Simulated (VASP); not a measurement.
**Sr2MoO4: the relaxed cell at several levels**

Aim: relax Sr2MoO4 with several functionals and dispersion schemes, and compare the cells. The levels: LDA, PBEsol, r2SCAN, r2SCAN + rVV10, optB88-vdW, rev-vdW-DF2 and SCAN. The start is a computed cell from the Materials Project.

Method: LDA, no spin polarisation; plane waves and PAW (Sr_sv, Mo_sv, O), in the first sound run; inputs show where later runs differ, in VASP 6.6.1.

## (1) The starting structure

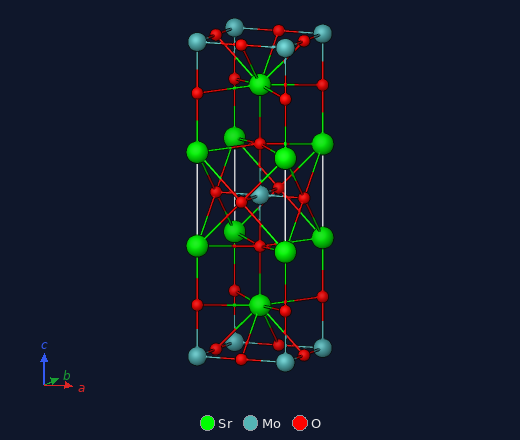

Start, viewed slightly off an axis; strontium green, molybdenum teal, oxygen red. This picture shows the conventional cell, with its axes. Some periodic images of atoms are drawn too.

## (2) Relaxation with LDA

Properties are meant for the cell that this level of theory prefers, so cell and atoms are relaxed first (ISIF = 3) until forces and stress are small; EDIFFG sets the threshold. LDA, the lowest rung, knows the local density alone.

The input, INCAR:

```
SYSTEM = Sr2MoO4
PREC = Accurate
ENCUT = 560
EDIFF = 1E-06
NELM = 100
ISMEAR = -1
SIGMA = 0.05
LREAL = .FALSE.
ALGO = Normal
GGA = CA
NBANDS = 36
LASPH = .TRUE.
LORBIT = 11
LWAVE = .FALSE.
LCHARG = .FALSE.
KPAR = 8
IBRION = 2
NSW = 60
ISIF = 3
EDIFFG = -0.01
```

The input, POSCAR:

```
Sr2MoO4
1.0
    0.0000000000     -3.8935614830      0.0000000000
   -3.8935614830      0.0000000000      0.0000000000
    1.9467807415     -1.9467807415     -6.4837030641
Sr Mo O
2 1 4
Direct
    0.3510579900      0.6489420100      0.2978840200
    0.6489420100      0.3510579900      0.7021159800
    0.0000000000      0.0000000000      0.0000000000
    0.5000000000      0.0000000000      0.0000000000
    0.0000000000      0.5000000000      0.0000000000
    0.8368215200      0.1631784800      0.3263569600
    0.1631784800      0.8368215200      0.6736430400
```

The input, KPOINTS:

```
Automatic mesh
0
Gamma
5 5 5
0 0 0
```

The projector-augmented-wave data sets are Sr_sv, Mo_sv and O (PBE family, release 64).

On the command line:

```
> mpirun -np 8 vasp_std
```

Log:

```text
[banner, memory and clock lines left out]
running    8 mpi-ranks, on    1 nodes
 distrk:  each k-point on    1 cores,    8 groups
 distr:  one band on    1 cores,    1 groups

 POSCAR found type information on POSCAR SrMoO
 POSCAR found :  3 types and       7 ions
|                                                                             |
|           W    W    AA    RRRRR   N    N  II  N    N   GGGG   !!!           |
|           W    W   A  A   R    R  NN   N  II  NN   N  G    G  !!!           |
|           W    W  A    A  R    R  N N  N  II  N N  N  G       !!!           |
|           W WW W  AAAAAA  RRRRR   N  N N  II  N  N N  G  GGG   !            |
|           WW  WW  A    A  R   R   N   NN  II  N   NN  G    G                |
|           W    W  A    A  R    R  N    N  II  N    N   GGGG   !!!           |
|                                                                             |
|     For optimal performance we recommend to set                             |
|       NCORE = 2 up to number-of-cores-per-socket                            |
|     NCORE specifies how many cores store one orbital (NPAR=cpu/NCORE).      |
|     This setting can greatly improve the performance of VASP for DFT.       |
|     The default, NCORE=1 might be grossly inefficient on modern             |
|     multi-core architectures or massively parallel machines. Do your        |
|     Unfortunately you need to use the default for GW and RPA                |
|     calculations (for HF NCORE is supported but not extensively tested      |
|     yet).                                                                   |
|                                                                             |

|                                                                             |
|               ----> ADVICE to this user running VASP <----                  |
|                                                                             |
|     You enforced a specific xc type in the INCAR file but a different       |
|     [... a line on the potential file left out ...]
|     I HOPE YOU KNOW WHAT YOU ARE DOING!                                     |
|                                                                             |

 LDA part: xc-table for (Slater(with rela. corr.)+CA(PZ))
 , standard interpolation
 POSCAR, INCAR and KPOINTS ok, starting setup
 FFT: planning ... GRIDC
 FFT: planning ... GRID_SOFT
 FFT: planning ... GRID
 WAVECAR not read
 entering main loop
       N       E                     dE             d eps       ncg     rms          rms(c)
DAV:   1     0.457849698736E+03    0.45785E+03   -0.33372E+04  1296   0.168E+03
DAV:   2    -0.355979156314E+02   -0.49345E+03   -0.48469E+03  1588   0.407E+02
DAV:   3    -0.652688100043E+02   -0.29671E+02   -0.29464E+02  1812   0.960E+01
DAV:   4    -0.660458089139E+02   -0.77700E+00   -0.76972E+00  1896   0.118E+01
DAV:   5    -0.660548144018E+02   -0.90055E-02   -0.89720E-02  1716   0.127E+00    0.482E+01
DAV:   6    -0.580881466378E+02    0.79667E+01   -0.56940E+01  1464   0.378E+01    0.244E+01
DAV:   7    -0.576866315476E+02    0.40152E+00   -0.76590E+00  1464   0.150E+01    0.162E+01
DAV:   8    -0.575521339259E+02    0.13450E+00   -0.10153E+00  1584   0.629E+00    0.295E+00
DAV:   9    -0.575381645258E+02    0.13969E-01   -0.12793E-01  1696   0.193E+00    0.533E-01
DAV:  10    -0.575382692988E+02   -0.10477E-03   -0.10581E-02  1952   0.536E-01    0.245E-01
DAV:  11    -0.575382759841E+02   -0.66853E-05   -0.13576E-03  1776   0.230E-01    0.142E-01
DAV:  12    -0.575382458516E+02    0.30132E-04   -0.24551E-04  1616   0.102E-01    0.280E-02
DAV:  13    -0.575382455994E+02    0.25227E-06   -0.51510E-05  1924   0.360E-02    0.135E-02
DAV:  14    -0.575382453678E+02    0.23158E-06   -0.79853E-06  1392   0.148E-02
   1 F= -.57538245E+02 E0= -.57520521E+02  d E =-.575382E+02
 curvature:   0.00 expect dE= 0.000E+00 dE for cont linesearch  0.000E+00
 trial: gam= 0.00000 g(F)=  0.155E-01 g(S)=  0.340E+00 ort = 0.000E+00 (trialstep = 0.100E+01)
 search vector abs. value=  0.355E+00
 bond charge predicted
       N       E                     dE             d eps       ncg     rms          rms(c)
DAV:   1    -0.605530757690E+02   -0.30148E+01   -0.85018E+01  1448   0.642E+01    0.235E+01
DAV:   2    -0.578952623700E+02    0.26578E+01   -0.91377E+00  1460   0.186E+01    0.495E+00
DAV:   3    -0.575660183852E+02    0.32924E+00   -0.91663E-01  1804   0.615E+00    0.172E+00
DAV:   4    -0.575324549884E+02    0.33563E-01   -0.13550E-01  2048   0.198E+00    0.150E+00
DAV:   5    -0.575364195112E+02   -0.39645E-02   -0.28808E-02  2236   0.771E-01    0.105E+00
DAV:   6    -0.575414872318E+02   -0.50677E-02   -0.13366E-02  2168   0.490E-01    0.184E-01
DAV:   7    -0.575418041196E+02   -0.31689E-03   -0.11726E-03  2008   0.170E-01    0.870E-02
DAV:   8    -0.575418358222E+02   -0.31703E-04   -0.15735E-04  1808   0.603E-02    0.207E-02
DAV:   9    -0.575418333574E+02    0.24648E-05   -0.12949E-05  1740   0.225E-02    0.124E-02
DAV:  10    -0.575418330270E+02    0.33045E-06   -0.10479E-06   876   0.669E-03
   2 F= -.57541833E+02 E0= -.57529582E+02  d E =-.358766E-02
[...]
3 F= -.57633349E+02 E0= -.57618293E+02  d E =-.951035E-01
[...]
4 F= -.57642311E+02 E0= -.57628481E+02  d E =-.896240E-02
[...]
5 F= -.57643683E+02 E0= -.57630546E+02  d E =-.103340E-01
[...]
6 F= -.57645823E+02 E0= -.57632805E+02  d E =-.214041E-02
[...]
7 F= -.57645835E+02 E0= -.57632821E+02  d E =-.215186E-02
[...]
8 F= -.57645837E+02 E0= -.57632945E+02  d E =-.271880E-05
 trial-energy change:   -0.000003  1 .order   -0.000004   -0.000226    0.000218
 step:   0.5224(harm=  0.5224)  dis= 0.00053  next Energy=   -57.645892 (dE=-0.574E-04)
 bond charge predicted
       N       E                     dE             d eps       ncg     rms          rms(c)
DAV:   1    -0.576462347337E+02   -0.39726E-03   -0.12459E-02  1440   0.764E-01    0.236E-01
DAV:   2    -0.576459376161E+02    0.29712E-03   -0.10337E-03  1492   0.198E-01    0.700E-02
DAV:   3    -0.576458931495E+02    0.44467E-04   -0.12751E-04  1640   0.741E-02    0.324E-02
DAV:   4    -0.576458904027E+02    0.27469E-05   -0.13759E-05  1916   0.187E-02    0.251E-02
DAV:   5    -0.576458909109E+02   -0.50827E-06   -0.62672E-06  1900   0.110E-02
   9 F= -.57645891E+02 E0= -.57632939E+02  d E =-.562404E-04
 curvature:  -0.27 expect dE=-0.553E-05 dE for cont linesearch -0.196E-06
 trial: gam= 0.14966 g(F)=  0.859E-05 g(S)=  0.119E-04 ort =-0.128E-04 (trialstep = 0.926E+00)
 search vector abs. value=  0.218E-04
 reached required accuracy - stopping structural energy minimisation
```

Wall time 65 s (8 MPI ranks of AMD EPYC 7R43, shared host); peak memory 1.9 GiB.

Lines that name or quote the potential files are left out of all logs, and their timing lines are given in words.

From OUTCAR (step 2):

```text
ion  position               nearest neighbor table
   1  0.351  0.649  0.298-   7 2.44   4 2.74   5 2.74   5 2.74   4 2.74   6 2.76   6 2.76   6 2.76
                             6 2.76   3 3.36   3 3.36   3 3.36   3 3.36   2 3.80   2 3.80   2 3.80
   2  0.649  0.351  0.702-   6 2.44   4 2.74   5 2.74   4 2.74   5 2.74   7 2.76   7 2.76   7 2.76
                             7 2.76   3 3.36   3 3.36   3 3.36   3 3.36   1 3.80   1 3.80   1 3.80
   3  0.000  0.000  0.000-   4 1.95   5 1.95   5 1.95   4 1.95   6 2.12   7 2.12   2 3.36   1 3.36
                             1 3.36   2 3.36   2 3.36   1 3.36   1 3.36   2 3.36
   4  0.500  0.000  0.000-   3 1.95   3 1.95   2 2.74   1 2.74   2 2.74   1 2.74
   5  0.000  0.500  0.000-   3 1.95   3 1.95   2 2.74   2 2.74   1 2.74   1 2.74
   6  0.837  0.163  0.326-   3 2.12   2 2.44   1 2.76   1 2.76   1 2.76   1 2.76
   7  0.163  0.837  0.674-   3 2.12   1 2.44   2 2.76   2 2.76   2 2.76   2 2.76

  LATTYP: Found a body centered tetragonal cell.
 ALAT       =     3.8935614830
 C/A-ratio  =     3.3304742162

 Subroutine GETGRP returns: Found 16 space group operations
 (whereof 16 operations were pure point group operations)

The static configuration has the point symmetry D_4h.

 Found     18 irreducible k-points:

   k-points           NKPTS =     18   k-points in BZ     NKDIM =     18   number of bands    NBANDS=     36

   dimension x,y,z NGX =    30 NGY =   30 NGZ =   54
   dimension x,y,z NGXF=    60 NGYF=   60 NGZF=  108

   ENCUT  =  560.0 eV  41.16 Ry    6.42 a.u.   7.51  7.51 13.59*2*pi/ulx,y,z

   NELECT =      58.0000    total number of electrons

 k-points in reciprocal lattice and weights: Automatic mesh
   0.00000000  0.00000000  0.00000000       0.008
   0.20000000  0.00000000  0.00000000       0.064
   0.40000000  0.00000000  0.00000000       0.064
   0.20000000  0.20000000  0.00000000       0.032
   0.40000000  0.20000000 -0.00000000       0.128
  -0.40000000  0.20000000 -0.00000000       0.128
  -0.20000000  0.20000000  0.00000000       0.064
   0.40000000  0.40000000  0.00000000       0.032
  -0.40000000  0.40000000  0.00000000       0.064
[...]
0.00000000  0.00000000  0.40000000       0.016
  -0.20000000  0.00000000  0.40000000       0.032

 average (electrostatic) potential at core
       1 -34.4086       2 -34.4086       3 -76.5648       4 -70.5826       5 -70.5826
       6 -69.1546       7 -69.1546

 E-fermi :   6.1380

 k-point     1 :       0.0000    0.0000    0.0000
  band No.  band energies     occupation
    ...
     27       2.8468      2.00000
     28       2.8684      2.00000
     29       4.2445      2.00000
     30       5.4138      2.00000
     31       5.4138      2.00000
     32       7.7475      0.00000
     33       8.3495      0.00000
     34       8.6007      0.00000
     35       9.2186      0.00000
     36       9.2326      0.00000

 k-point     2 :       0.2000    0.0000    0.0000
  band No.  band energies     occupation
    ...
     27       2.6299      2.00000
     28       2.8258      2.00000
     29       5.3796      2.00000
     30       5.5704      1.99998
     31       5.8823      1.98806
     32       8.6452      0.00000
     33       8.8649      0.00000
     34       9.2306      0.00000
     35       9.9847      0.00000
     36      10.0442      0.00000

 k-point     3 :       0.4000    0.0000    0.0000
  band No.  band energies     occupation
    ...
     25       1.6254      2.00000
     26       2.3440      2.00000
     27       2.4964      2.00000
     28       2.6669      2.00000
     29       5.8255      1.99615
     30       6.9390      0.00000
     31       7.1171      0.00000
     32       9.2718      0.00000
     33       9.7530      0.00000
     34      10.1113      0.00000
    ...

  Total        0.0144868      0.0144868      0.0362229      0.0000000      0.0000000      0.0000000
  in kB        0.2463218      0.2463218      0.6159029      0.0000000      0.0000000      0.0000000
  external PRESSURE =       0.3695155 kB  Pullay stress =       0.0000000 kB

  energy-cutoff  :      560.00
  volume of cell :       94.23
      direct lattice vectors                 reciprocal lattice vectors
    -0.000000000 -3.871416547 -0.000000000     0.000000000 -0.258303385  0.079529537
    -3.871416547  0.000000000  0.000000000    -0.258303385  0.000000000 -0.079529537
     1.935708274 -1.935708274 -6.286972341    -0.000000000  0.000000000 -0.159059074

 POSITION                                       TOTAL-FORCE (eV/Angst)
 -----------------------------------------------------------------------------------
     -1.93571     -1.93571     -1.84939         0.000000     -0.000000      0.005043
      0.00000     -3.87142     -4.43758        -0.000000      0.000000     -0.005043
      0.00000     -0.00000     -0.00000         0.000000      0.000000      0.000000
     -0.00000     -1.93571     -0.00000        -0.000000     -0.000000      0.000000
     -1.93571     -0.00000      0.00000         0.000000      0.000000      0.000000
      0.00000     -3.87142     -2.05209        -0.000000      0.000000      0.007978
     -1.93571     -1.93571     -4.23488         0.000000     -0.000000     -0.007978
 -----------------------------------------------------------------------------------
    total drift:                                0.000000     -0.000000     -0.000000

  FREE ENERGIE OF THE ION-ELECTRON SYSTEM (eV)
  ---------------------------------------------------
  free  energy   TOTEN  =       -57.6458909109 eV

  energy  without entropy=      -57.6199878745  energy(sigma->0) =      -57.63293939

 reached required accuracy - stopping structural energy minimisation

 total charge
# of ion       s       p       d       tot
------------------------------------------
    1        2.002   5.743   0.261   8.007
    2        2.002   5.743   0.261   8.007
    3        2.340   6.319   3.903  12.562
    4        1.549   3.507   0.000   5.056
    5        1.549   3.507   0.000   5.056
    6        1.539   3.419   0.000   4.958
    7        1.539   3.419   0.000   4.958
--------------------------------------------------
tot         12.520  31.658   4.426  48.604

[... 3 further parts left out ...]
```

CONTCAR:

```
Sr2MoO4
   1.00000000000000
    -0.0000000000000000   -3.8714165470337507   -0.0000000000000000
    -3.8714165470337507    0.0000000000000000    0.0000000000000000
     1.9357082735168754   -1.9357082735168754   -6.2869723411121345
  Sr              Mo              O
     2     1     4
Direct
     0.3529189644942994    0.6470810355057008    0.2941620710114013
     0.6470810355057008    0.3529189644942994    0.7058379289885988
     0.0000000000000000    0.0000000000000000    0.0000000000000000
     0.5000000000000000    0.0000000000000000    0.0000000000000000
     0.0000000000000000    0.5000000000000000    0.0000000000000000
     0.8367980503863955    0.1632019496136045    0.3264038992272089
     0.1632019496136045    0.8367980503863955    0.6735961007727912
```

This run has no spin polarisation, although Mo can carry a moment. The k-mesh is coarse for a metal. The PAW data sets were made with PBE, though LDA sets exist; this is a small mismatch. The run keeps the 16 symmetry operations of its start, so it cannot find a distortion of lower symmetry.

Relaxation path:

| step | energy less that of the first step (eV) | largest force (eV/Å) | pressure (GPa) | volume (Å³) |
| --- | --- | --- | --- | --- |
| 1 | 0.0000 | 0.3855 | -6.38 | 98.29 |
| 2 | -0.0036 | 0.6116 | 7.99 | 90.54 |
| 3 | -0.0951 | 0.1458 | 0.27 | 94.24 |
| 4 | -0.1041 | 0.1489 | 0.07 | 94.30 |
| 5 | -0.1054 | 0.1499 | -0.02 | 94.33 |
| 6 | -0.1076 | 0.0241 | -0.14 | 94.32 |
| 7 | -0.1076 | 0.0205 | -0.15 | 94.32 |
| 8 | -0.1076 | 0.0046 | 0.19 | 94.14 |
| 9 | -0.1076 | 0.0080 | 0.04 | 94.23 |

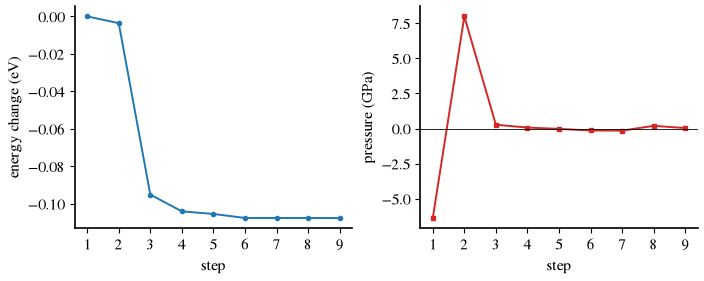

Energy and pressure along the relaxation.

| conventional cell, symmetrised | before | after | change |
| --- | --- | --- | --- |
| a (Å) | 3.894 | 3.871 | -0.6 % |
| b (Å) | 3.894 | 3.871 | -0.6 % |
| c (Å) | 12.967 | 12.574 | -3.0 % |
| volume (Å³/atom) | 14.04 | 13.46 | -4.1 % |

The atoms that moved most (Å, as changes of fractional coordinates times the final cell):

| atom | dx | dy | dz | length |
| --- | --- | --- | --- | --- |
| Sr1 | 0.000 | 0.000 | 0.023 | 0.023 |
| Sr2 | 0.000 | 0.000 | -0.023 | 0.023 |

The relaxed structure:

```xyz
7
Lattice="0.0000 -3.8714 0.0000 -3.8714 0.0000 0.0000 1.9357 -1.9357 -6.2870" Properties=species:S:1:pos:R:3 pbc="T T T"
Sr   -1.9357   -1.9357   -1.8494
Sr    0.0000   -3.8714   -4.4376
Mo    0.0000    0.0000    0.0000
O     0.0000   -1.9357    0.0000
O    -1.9357    0.0000    0.0000
O     0.0000   -3.8714   -2.0521
O    -1.9357   -1.9357   -4.2349
```

Numbers from this step:

| Item | Value |
| --- | --- |
| electrons | 58 |
| bands | 36 |
| irreducible k-points | 18 |
| symmetry operations | 16 |
| free energy (TOTEN) | -57.6459 eV |
| energy at zero smearing | -57.6329 eV |
| Fermi energy | 6.138 eV |
| pressure | 0.03695 GPa |
| metallic | yes |
| SCF cycles over all ionic steps | 68 |

It ends with a largest force of 0.008 eV/Å and a pressure of 0.04 GPa. The conventional cell has a = 3.871 and c = 12.574 Å.

(Part 1 of 3 ends here.)

[Lines on the potential files, build, host, timing and source positions are cut from VASP's logs without a mark.]

[Logs are printed without paths, hosts, clocks, repeated set-up lines and the standing remarks that a program may print on its own settings, such as how far it seeks lower states.]

[Hosts, paths, dates, database ids (printed as entryN), source tags and the programs' standing remarks are cut or masked in the printed files.]

[A measured line is paired with the nearest computed mode of its activity, which favours agreement.]

[In band tables of VASP the shares of atoms and orbitals are scaled to a sum of 1 inside the atoms' spheres.]
